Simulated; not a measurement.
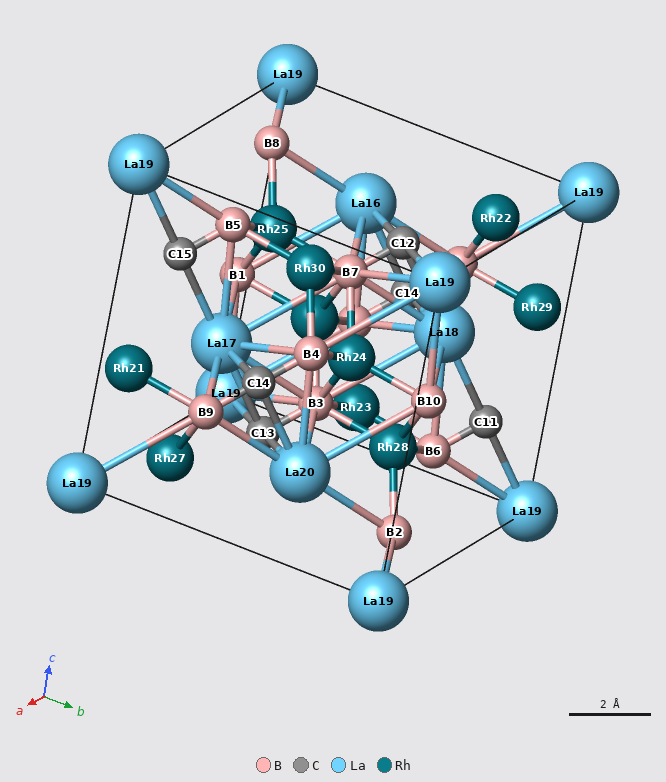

The structure (ball-and-stick view of the cell of the calculation, seen slightly off an axis; atoms are numbered from 1 in the order of the input). An atom can appear more than once, as a periodic image.

Single-point calculation of LaRh2B2C (part 1 of 2)

System: LaRh2B2C (I4/mmm, 30 atoms in the cell).
Method: DFT, PBE, plane waves, PAW, no spin polarisation.

The structure derives from a Materials Project entry. Figures and captions count atoms from 1; the log counts them from 0 in places.

What the program printed
```
Warning: basis.ecutwfc = 349.6663132609458 eV is below the records' recommended 420 eV, and the density's cutoff is lower with it unless basis.ecutrho_ratio is high enough to keep the records' density cutoff: compare with a run at a higher cutoff
Engine: dft, x86_64-unknown-linux-gnu
Pseudopotentials: kind: paw
Pseudopotential: B, paw, valence charge 3, recommended cutoff 420 eV (normal), B.paw
Pseudopotential: C, paw, valence charge 4, recommended cutoff 420 eV (normal), C.paw
Pseudopotential: La, paw, valence charge 11, recommended cutoff 420 eV (normal), La.paw
Pseudopotential: Rh, paw, valence charge 17, recommended cutoff 420 eV (normal), Rh.paw
Functional definition: PBE
  parameter kappa = 0.804
  parameter beta = 0.06672455060314922
  exchange = pbe_x(kappa = kappa, mu = beta*pi^2/3)
  correlation = pbe_c(beta = beta)
Crystal: 30 atoms, lattice volume = 392.497 Å³
Basis set: ecut = 349.6663132609458 eV, 5891 PW (Γ), exchange–correlation on 100×100×100 points (8 copies of the dense FFT grid, shifted against one another)
Bands: 168, of which v1, the nominal top of the filled ones, is band 138 counted from 1 (137 counted from 0)
Symmetry: 40 space group operations
Space group: I4/mmm (ITA 139), of the structure as read, at distance tolerance 7.3e-5 Å
k-points: 12 of 64
Non-local potential: B, projectors of the file, l = 0: 2, l = 1: 2, l = 2: 1
Non-local potential: C, projectors of the file, l = 0: 2, l = 1: 2, l = 2: 1
Non-local potential: La, projectors of the file, l = 0: 3, l = 1: 2, l = 2: 2, l = 3: 3
Non-local potential: Rh, projectors of the file, l = 0: 3, l = 1: 2, l = 2: 2, l = 3: 1
PAW form: soft (Blöchl's): semilocal exchange-correlation on the pseudo side does not see the compensation charge
PAW one-centre angular grid: B, 110 points (default); XC on 64 Gauss nodes
PAW one-centre angular grid: C, 110 points (default); XC on 64 Gauss nodes
PAW one-centre angular grid: La, 590 points (default); XC on 64 Gauss nodes
PAW one-centre angular grid: Rh, 590 points (default); XC on 64 Gauss nodes
Initial density: superposition of atomic densities (chi_scale 0, normalization cell)
Initial wavefunctions: pseudopotential atomic-orbital guess
Functional: x = pbe(κ = 0.804, μ = 0.2195149727645171), c = pbe(β = 0.06672455060314922)
SCF iter   1: F=—  HF=-98141.747982 eV  |F-HF|=—  |Δ(HF+E_count)|=         —  Δρ=1.72e-1  dr2=2.09e2  ethr=3.10e-3  ⟨swp⟩=5.8  Hψ=7221  notcnv=0  defer=62
preconditioner: auto → Kerker (q_TF=auto, 2.571 Å⁻¹)  [metal: Δε(μ)=0.009 eV  Ē_g=8.634 eV  σ=0.050 eV  W_gap=0.10  n_scr=104 (ndim 8)  ℏωp=25.5 eV  f_vac=0.000  D(μ)=20.66/eV (n_scr^D=184)]
SCF iter   2: F=—  HF=-98117.185987 eV  |F-HF|=—  |Δ(HF+E_count)|=    2.46e1  Δρ=7.12e-2  dr2=4.01e1  ethr=3.10e-3  ⟨swp⟩=3.0  Hψ=4153  notcnv=0  defer=274
SCF iter   3: F=—  HF=-98110.800581 eV  |F-HF|=—  |Δ(HF+E_count)|=    6.39e0  Δρ=1.77e-2  dr2=1.16e0  ethr=3.10e-3  ⟨swp⟩=2.9  Hψ=3389  notcnv=0  defer=285
SCF iter   4: F=—  HF=-98110.502219 eV  |F-HF|=—  |Δ(HF+E_count)|=   2.98e-1  Δρ=4.01e-3  dr2=5.82e-2  ethr=4.23e-4  ⟨swp⟩=2.2  Hψ=2892  notcnv=0  defer=285
SCF iter   5: F=—  HF=-98110.494164 eV  |F-HF|=—  |Δ(HF+E_count)|=   8.05e-3  Δρ=1.78e-3  dr2=9.37e-3  ethr=2.12e-5  ⟨swp⟩=2.2  Hψ=2626  notcnv=0  defer=280
SCF iter   6: F=—  HF=-98110.493164 eV  |F-HF|=—  |Δ(HF+E_count)|=   1.00e-3  Δρ=6.25e-4  dr2=4.41e-4  ethr=3.41e-6  ⟨swp⟩=2.0  Hψ=2537  notcnv=0  defer=280
SCF iter   7: F=—  HF=-98110.493113 eV  |F-HF|=—  |Δ(HF+E_count)|=   5.13e-5  Δρ=1.17e-4  dr2=5.39e-5  ethr=1.60e-7  ⟨swp⟩=2.1  Hψ=3215  notcnv=0  defer=280
SCF iter   8: F=—  HF=-98110.492503 eV  |F-HF|=—  |Δ(HF+E_count)|=   6.10e-4  Δρ=3.02e-5  dr2=5.01e-6  ethr=1.96e-8  ⟨swp⟩=2.0  Hψ=2865  notcnv=0  defer=280
SCF iter   9: F=—  HF=-98110.492502 eV  |F-HF|=—  |Δ(HF+E_count)|=   5.75e-7  Δρ=9.20e-6  dr2=3.83e-7  ethr=1.82e-9  ⟨swp⟩=2.0  Hψ=2785  notcnv=0  defer=280
SCF iter  10: F=-98110.492502 eV  HF=-98110.492502 eV  |F-HF|=2.68e-9  |Δ(HF+E_count)|=   7.90e-9  Δρ=3.16e-6  dr2=1.79e-8  ethr=3.64e-11  ⟨swp⟩=13.8  Hψ=11036  notcnv=0
SCF 1 converged in 10 iterations: F = -98110.492502 eV  dr2 = 1.79e-8
  greatest PAW one-centre occupation: 1.000 electrons in one spin orbital (limit 2), on the Rh atom at site 24 (counted from 0), in its partial waves of l = 0
```

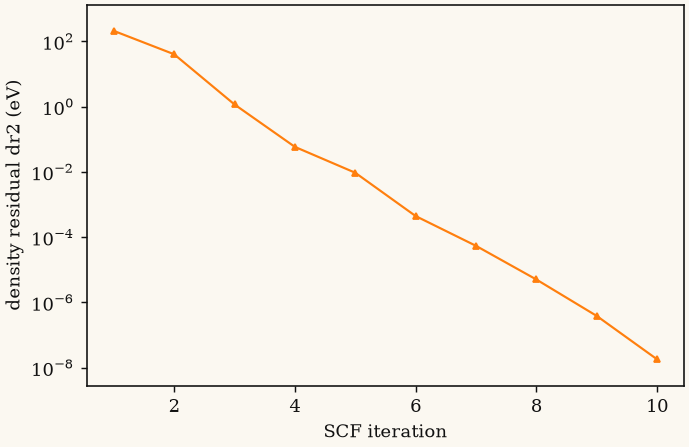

Convergence of the self-consistent field: density residual dr2 against the SCF iteration. The residual falls at every step.

```
SCF converged after 10 iterations
Free energy (F): -98110.492502 eV
Harris-Foulkes:  -98110.492502 eV  (|F-HF|=2.68e-9)
Internal energy: -98110.480610 eV  (E = F + TS)
E sigma→0 (E₀):  -98110.486556 eV
Entropy (-TS):   -0.011892 eV (-0.396 meV/atom)
Fermi energy:    15.268265 eV
--- Per-component energies (eV) ---
  E_band       = -1468.491268
  E_kinetic    = 7640.260200
  E_local      = -25593.065324  (includes V_loc(G=0)·N_el)
  E_nonlocal   = 4279.639132
  E_hartree    = 9758.977909
  E_xc         = -3486.125404
  E_vxc        = -4214.607385  (∫ρ·V_xc dr)
  E_paw        = -64238.546085  (= ΣΔE_a)
  E_vpaw       = -3098.702122  (= ΣTr[D̂ρ^β])
  E_aug_tail   = 0.022088  (compensation charges beyond the density's cutoff)
  E_ewald      = -26471.643125
  E_smearing   = -0.011892  (= −TS)
  E_closure    = 0.000000  (closes the sum)
  Σ components = -98110.492502   (vs F -98110.492502, Δ=0.00e0)
--- Forces (eV/Å), atoms counted from 1 ---
  atom   1  B      0.00000000    -0.00000000     0.01026489
  atom   2  B     -0.00000000    -0.00000000     0.01026489
  atom   3  B      0.00000000     0.00000000     0.01026489
  atom   4  B     -0.00000000    -0.00000000     0.01026489
  atom   5  B     -0.00000000    -0.00000000     0.01026489
  atom   6  B     -0.00000000     0.00000000    -0.01026489
  atom   7  B     -0.00000000     0.00000000    -0.01026489
  atom   8  B     -0.00000000     0.00000000    -0.01026489
  atom   9  B     -0.00000000     0.00000000    -0.01026489
  atom  10  B      0.00000000     0.00000000    -0.01026489
  atom  11  C     -0.00000000     0.00000000     0.00000000
  atom  12  C      0.00000000     0.00000000     0.00000000
  atom  13  C      0.00000000     0.00000000    -0.00000000
  atom  14  C      0.00000000     0.00000000     0.00000000
  atom  15  C     -0.00000000    -0.00000000    -0.00000000
  atom  16  La     0.00000000    -0.00000000    -0.00000000
  atom  17  La     0.00000000     0.00000000     0.00000000
  atom  18  La     0.00000000     0.00000000     0.00000000
  atom  19  La    -0.00000000     0.00000000    -0.00000000
  atom  20  La     0.00000000     0.00000000     0.00000000
  atom  21  Rh    -0.00000000    -0.00000000    -0.00000000
  atom  22  Rh     0.00000000    -0.00000000    -0.00000000
  atom  23  Rh    -0.00000000    -0.00000000    -0.00000000
  atom  24  Rh    -0.00000000     0.00000000     0.00000000
  atom  25  Rh     0.00000000     0.00000000     0.00000000
  atom  26  Rh     0.00000000     0.00000000     0.00000000
  atom  27  Rh     0.00000000     0.00000000    -0.00000000
  atom  28  Rh    -0.00000000     0.00000000     0.00000000
  atom  29  Rh     0.00000000     0.00000000     0.00000000
  atom  30  Rh    -0.00000000     0.00000000     0.00000000
  max |Σ_I F_I| component: 1.06e-17 eV/Å
--- Stress (GPa, compression-positive) ---
       -0.028023       0.000000       0.000000
       -0.000000      -0.028023      -0.000000
        0.000000      -0.000000       0.122756
  P = ⅓ Tr σ = 0.0222 GPa (0.222 kbar)
--- Band table (eV; the first three rows and the last of 12) ---
  k-point 0: bands = ["-62.7291", "-62.7182", "-62.7167", "-62.7078", "-62.7058", "-62.7017", "-62.6998", "-62.6910", "-62.6895", "-62.6787", "-30.8570", "-30.8486", "-30.8372", "-30.8250", "-30.8004", "-30.7900", "-30.7785", "-30.7510", "-30.7296", "-30.7088", "-30.6743", "-30.6522", "-30.6327", "-30.6026", "-30.5929", "-30.5766", "-30.5512", "-30.5479", "-30.5411", "-30.5315", "-30.5282", "-30.5275", "-30.5265", "-30.5157", "-30.5133", "-30.5083", "-30.5063", "-30.4958", "-30.4940", "-30.4813",
      "-16.4665", "-16.4336", "-16.4251", "-16.4164", "-16.3877", "-1.0542", "-0.9645", "-0.7716", "-0.6364", "-0.5473", "-0.3984", "-0.3981", "-0.3678", "-0.3676", "-0.3558", "-0.3026", "-0.2573", "-0.1287", "-0.0996", "-0.0120", "3.3526", "3.4034", "3.8328", "4.1067", "4.1380", "6.8078", "6.8701", "7.0161", "7.0503", "7.1764", "8.2726", "9.5484", "9.5788", "9.6377", "10.0876", "10.2251", "10.2341", "10.3474", "10.4033", "10.4774",
      "10.7454", "10.7549", "10.7599", "10.9395", "10.9630", "11.0497", "11.0532", "11.0849", "11.5185", "11.5381", "11.6675", "11.6954", "11.7422", "11.7506", "11.8339", "11.9775", "12.0620", "12.2670", "12.2686", "12.3566", "12.3804", "12.6216", "12.6269", "12.7337", "12.7794", "12.8042", "12.8574", "12.9317", "12.9856", "13.0016", "13.2275", "13.2762", "13.3573", "13.5576", "13.5865", "13.6909", "13.7992", "13.8531", "13.8866", "13.8924",
      "13.9920", "14.0274", "14.0790", "14.1482", "14.1822", "14.3240", "14.4345", "14.4606", "14.5104", "14.5181", "14.5275", "14.6490", "14.6633", "14.9313", "15.0447", "15.0464", "15.0477", "15.3575", "15.3720", "15.9540", "16.0618", "16.2896", "16.7817", "16.8907", "16.9093", "16.9306", "17.0678", "17.2149", "17.4421", "17.5909", "17.6169", "17.9148", "17.9403", "18.0062", "18.0077", "18.0416", "18.0690", "18.0885", "18.1325", "18.2417",
      "18.2458", "18.2938", "18.3572", "18.3792", "18.3846", "18.4020", "18.4067", "18.4100"]
```

The run behind this (30 atoms in its input) needed 3.8 s of wall time on 8 threads of Intel Xeon 6975P-C (Granite Rapids), with a peak memory of 2.4 GiB. Launch command: `dft run input.yaml --threads 8 --pin off --max-ram 14336MiB --backend cpu --events-out ev --progress --plain --runs-dir out`. The host was shared, and the program was a development build.
